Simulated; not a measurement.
**Single-point calculation of NaLiZnS₂**

System: NaLiZnS₂ (P3m1, 5 atoms in the cell).
Method: DFT PBEsol, scalar-relativistic, plane waves, PAW, no spin polarisation.

The structure derives from a Materials Project entry. Figures and captions count atoms from 1; the log counts them from 0 in places.

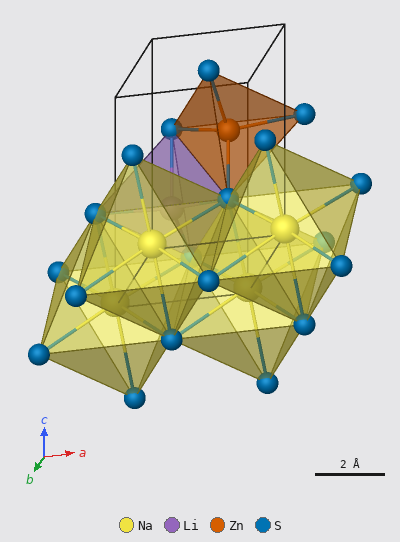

The structure (polyhedral view of the cell of the calculation, seen at an oblique angle; polyhedra are completed across the faces of the cell). An atom can appear more than once, as a periodic image.

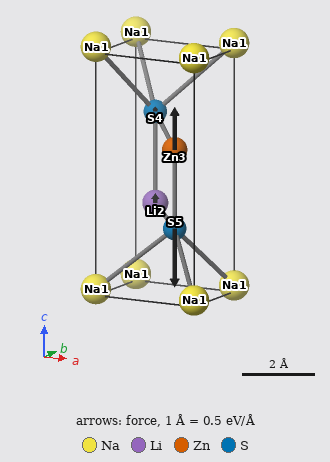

Forces on the atoms as black arrows (ball-and-stick view of the cell of the calculation, seen slightly off an axis; atoms are numbered from 1 in the order of the input); the smallest are left out. The largest act on S5 (0.83 eV/Å); Zn3 (0.61 eV/Å). The geometry is not a stationary point of this energy.

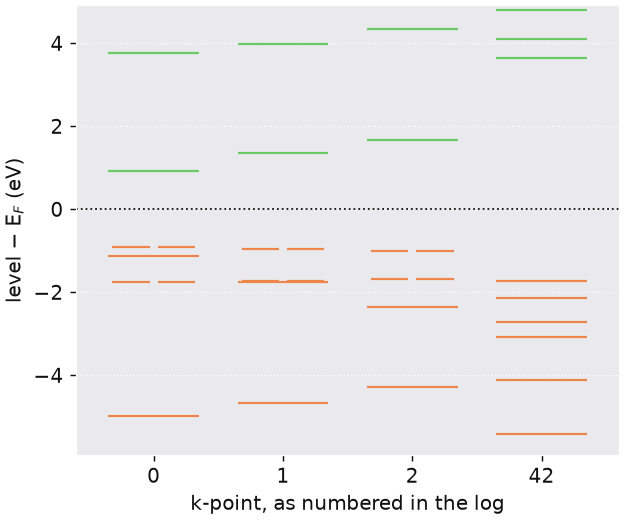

Kohn–Sham levels near the Fermi level (dotted) at the few k-points that the log prints; levels within 0.02 eV of each other stand side by side. Among these points the highest filled and lowest empty levels are 1.84 eV apart, which is the gap on the mesh.

The input that produced these results follows, with the program's output.

**Input file**
```yaml
crystal:
  lattice:
    - [3.9820562985, 0.0, 0.0]
    - [-1.9910281493, 3.4485619138, 0.0]
    - [0.0, 0.0, 6.82385]
  atoms:
    - { symbol: Na, position: [0.0, 0.0, 0.026164] }
    - { symbol: Li, position: [0.33333333, 0.66666667, 0.356647] }
    - { symbol: Zn, position: [0.66666667, 0.33333333, 0.611634] }
    - { symbol: S, position: [0.33333333, 0.66666667, 0.733812] }
    - { symbol: S, position: [0.66666667, 0.33333333, 0.2863974839] }
basis:
  ecutwfc: 500
  fft_grid_basis: typed
kpoints:
  mp_grid: { grid: [9, 9, 4] }
hamiltonian:
  xc: pbesol
  pseudopotentials: { kind: paw }
scf:
  occupations: { method: gaussian, width: 0.05 }
output:
  forces: true
  stress: true
  eigenvalues: true
  bader: true
  write_density: true
  volumetric_format: npy
```

Launch command:
```bash
dft run input.yaml --threads 2 --pin off --max-ram 4096MiB --backend cpu --events-out ev --progress --plain --runs-dir out
```

**The program's output**
```
Engine: dft, aarch64-unknown-linux-gnu
Pseudopotentials: kind: paw
Pseudopotential: Na, paw, valence charge 9, recommended cutoff 420 eV (normal), Na.paw
Pseudopotential: Li, paw, valence charge 3, recommended cutoff 420 eV (normal), Li.paw
Pseudopotential: Zn, paw, valence charge 12, recommended cutoff 420 eV (normal), Zn.paw
Pseudopotential: S, paw, valence charge 6, recommended cutoff 420 eV (normal), S.paw
Functional definition: PBEsol
  exchange = pbesol_x
  correlation = pbesol_c
Crystal: 5 atoms, lattice volume = 93.708 Å³
Basis set: ecut = 500 eV, 2383 PW (Γ), exchange–correlation on 60×60×100 points (8 copies of the dense FFT grid, shifted against one another)
Bands: 23, of which v1, the nominal top of the filled ones, is band 18 counted from 1 (17 counted from 0)
Symmetry: 6 space group operations
Space group: P3m1 (ITA 156), of the structure as read, at distance tolerance 4.5e-5 Å
k-points: 43 of 324 (time reversal used)
Non-local potential: Na, projectors of the file, l = 0: 3, l = 1: 2, l = 2: 1
Non-local potential: Li, projectors of the file, l = 0: 3, l = 1: 2, l = 2: 1
Non-local potential: Zn, projectors of the file, l = 0: 2, l = 1: 2, l = 2: 3, l = 3: 1
Non-local potential: S, projectors of the file, l = 0: 2, l = 1: 2, l = 2: 2
PAW form: soft (Blöchl's): semilocal exchange-correlation on the pseudo side does not see the compensation charge
PAW frozen core: Na, regenerated for the run's functional, and the local potential with it (the file was generated under x = pbe(κ = 0.804, μ = 0.2195149727645171), c = pbe(β = 0.06672455060314922))
PAW frozen core: Zn, regenerated for the run's functional, and the local potential with it (the file was generated under x = pbe(κ = 0.804, μ = 0.2195149727645171), c = pbe(β = 0.06672455060314922))
PAW frozen core: S, regenerated for the run's functional, and the local potential with it (the file was generated under x = pbe(κ = 0.804, μ = 0.2195149727645171), c = pbe(β = 0.06672455060314922))
PAW one-centre angular grid: Na, 110 points (default); XC on 64 Gauss nodes
PAW one-centre angular grid: Li, 110 points (default); XC on 64 Gauss nodes
PAW one-centre angular grid: Zn, 590 points (default); XC on 64 Gauss nodes
PAW one-centre angular grid: S, 110 points (default); XC on 64 Gauss nodes
Initial density: superposition of atomic densities (neutral atoms: chi_scale 0, normalization atom), corrected by the library's trained network
Initial wavefunctions: pseudopotential atomic-orbital guess
Functional: x = pbesol(κ = 0.804, μ = 0.12345679012345678), c = pbesol(β = 0.046)
SCF iter   1: F=—  HF=-6734.937264 eV  |F-HF|=—  |Δ(HF+E_count)|=         —  Δρ=4.40e-3  dr2=2.65e-2  ethr=1.77e-3  ⟨swp⟩=6.1  Hψ=5044  notcnv=0
preconditioner: auto → Resta (q_TF=auto, 2.326 Å⁻¹)  ε∞=4.5  [insulator: Δε(μ)=1.827 eV  Ē_g=10.468 eV  σ=0.050 eV  W_gap=1.00  n_scr=22 (ndim 8)  ℏωp=19.6 eV  f_vac=0.012  D(μ)=0.00/eV (n_scr^D=0)  ε∞_Penn≈4.5]
SCF iter   2: F=—  HF=-6734.928798 eV  |F-HF|=—  |Δ(HF+E_count)|=   8.47e-3  Δρ=1.70e-3  dr2=4.85e-3  ethr=7.36e-5  ⟨swp⟩=2.0  Hψ=1939  notcnv=0  defer=18
SCF iter   3: F=—  HF=-6734.928000 eV  |F-HF|=—  |Δ(HF+E_count)|=   7.98e-4  Δρ=1.24e-3  dr2=1.17e-3  ethr=1.35e-5  ⟨swp⟩=2.0  Hψ=1562  notcnv=0
automatic band count: iteration 3 solves 22 bands in place of 23: the levels show a gap, and the empty bands left out lie too high to hold charge; the band table lists the bands solved (type scf.n_extra_bands for more)
SCF iter   4: F=—  HF=-6734.927559 eV  |F-HF|=—  |Δ(HF+E_count)|=   4.42e-4  Δρ=3.89e-4  dr2=1.80e-4  ethr=3.25e-6  ⟨swp⟩=2.1  Hψ=1324  notcnv=0
SCF iter   5: F=—  HF=-6734.927581 eV  |F-HF|=—  |Δ(HF+E_count)|=   2.27e-5  Δρ=8.22e-5  dr2=1.19e-5  ethr=4.99e-7  ⟨swp⟩=3.0  Hψ=1634  notcnv=0
SCF iter   6: F=—  HF=-6734.927610 eV  |F-HF|=—  |Δ(HF+E_count)|=   2.88e-5  Δρ=3.24e-5  dr2=1.14e-6  ethr=3.32e-8  ⟨swp⟩=2.1  Hψ=1560  notcnv=0
SCF iter   7: F=-6734.927611 eV  HF=-6734.927611 eV  |F-HF|=2.99e-8  |Δ(HF+E_count)|=   7.76e-7  Δρ=8.78e-6  dr2=9.87e-8  ethr=2.78e-10  ⟨swp⟩=3.1  Hψ=4326  notcnv=0
SCF 1 converged in 7 iterations: F = -6734.927611 eV  dr2 = 9.87e-8
  greatest PAW one-centre occupation: 1.000 electrons in one spin orbital (limit 2), on the Li atom at site 1 (counted from 0), in its partial waves of l = 0
SCF converged after 7 iterations
Free energy (F): -6734.927611 eV
Harris-Foulkes:  -6734.927611 eV  (|F-HF|=2.99e-8)
Internal energy: -6734.927611 eV  (E = F + TS)
E sigma→0 (E₀):  -6734.927611 eV
Fermi energy:    4.931738 eV
--- Per-component energies (eV) ---
  E_band       = -305.665668
  E_kinetic    = 489.045758
  E_local      = -3706.646850  (includes V_loc(G=0)·N_el)
  E_nonlocal   = 755.980429
  E_hartree    = 1453.183341
  E_xc         = -378.078887
  E_vxc        = -292.207326  (∫ρ·V_xc dr)
  E_paw        = -3233.141714  (= ΣΔE_a)
  E_vpaw       = -458.207148  (= ΣTr[D̂ρ^β])
  E_aug_tail   = -0.000154  (compensation charges beyond the density's cutoff)
  E_ewald      = -2116.245481
  E_core_change = 0.975947  (= ΣΔE_core)
  E_smearing   = -0.000000  (= −TS)
  E_closure    = -0.000000  (closes the sum)
  Σ components = -6734.927611   (vs F -6734.927611, Δ=0.00e0)
--- Forces (eV/Å), atoms counted from 1 ---
  atom   1  Na     0.00000000     0.00000000     0.02465988
  atom   2  Li    -0.00000000    -0.00000000     0.13543401
  atom   3  Zn     0.00000000     0.00000000     0.60511809
  atom   4  S     -0.00000000    -0.00000000     0.06653173
  atom   5  S      0.00000000    -0.00000000    -0.83169134
  max |Σ_I F_I| component: 5.24e-5 eV/Å
--- Stress (GPa, compression-positive) ---
       -1.955533       0.000000       0.000000
        0.000000      -1.955533       0.000000
        0.000000       0.000000       0.843905
  P = ⅓ Tr σ = -1.0224 GPa (-10.224 kbar)
--- Band table (eV; the first three rows and the last of 43) ---
  k-point 0: bands = ["-46.4106", "-39.3433", "-18.4932", "-18.4932", "-18.4907", "-8.1946", "-7.1128", "-2.1166", "-2.1166", "-1.9502", "-1.8589", "-1.8589", "-0.0480", "3.1827", "3.1827", "3.7971", "4.0106", "4.0106", "5.8520", "8.6971", "10.3049", "10.3049"]
  k-point 1: bands = ["-46.4106", "-39.3433", "-18.4932", "-18.4932", "-18.4908", "-8.1671", "-7.1563", "-2.1167", "-2.1167", "-2.0000", "-1.8591", "-1.8591", "0.2532", "3.1737", "3.2133", "3.2133", "3.9725", "3.9725", "6.2950", "8.9133", "10.2645", "10.2645"]
  k-point 2: bands = ["-46.4106", "-39.3433", "-18.4932", "-18.4932", "-18.4908", "-8.1373", "-7.2019", "-2.1168", "-2.1168", "-2.0423", "-1.8594", "-1.8594", "0.6426", "2.5683", "3.2473", "3.2473", "3.9311", "3.9311", "6.6109", "9.2653", "10.2324", "10.2324"]
  k-point 42: bands = ["-46.4100", "-39.3422", "-18.5054", "-18.5047", "-18.4863", "-7.4353", "-6.9579", "-2.0558", "-1.9325", "-1.9112", "-1.8422", "-1.6110", "-0.4815", "0.8132", "1.8471", "2.2144", "2.7997", "3.2064", "8.5700", "9.0260", "9.7311", "10.2510"]
--- Bader charges: 5 sites ---
  site symbol  charge [e]  shift [e]
     0     Na      0.8494     0.0001
     1     Li      0.8563     0.0008
     2     Zn      0.7923     0.0018
     3      S     -1.1113     0.0000
     4      S     -1.3867     0.0025
  estimated error of the sums over rays = 4.7e-4 e
```

**Results in brief**

```tsv
quantity	value
outcome	converged
space group (tolerance 0.01 Å)	P3m1 (156)
electrons treated	36
free energy	−6734.9276 eV
Fermi energy	4.932 eV
gap on the k-point mesh	1.84 eV
pressure	−1.02 GPa
largest force (length of the vector)	0.832 eV/Å
hardware	2 threads of Arm Neoverse N1, 98 GiB of memory available, shared host
wall time	40 s (CPU time 79 s)
peak memory	0.4 GiB
```
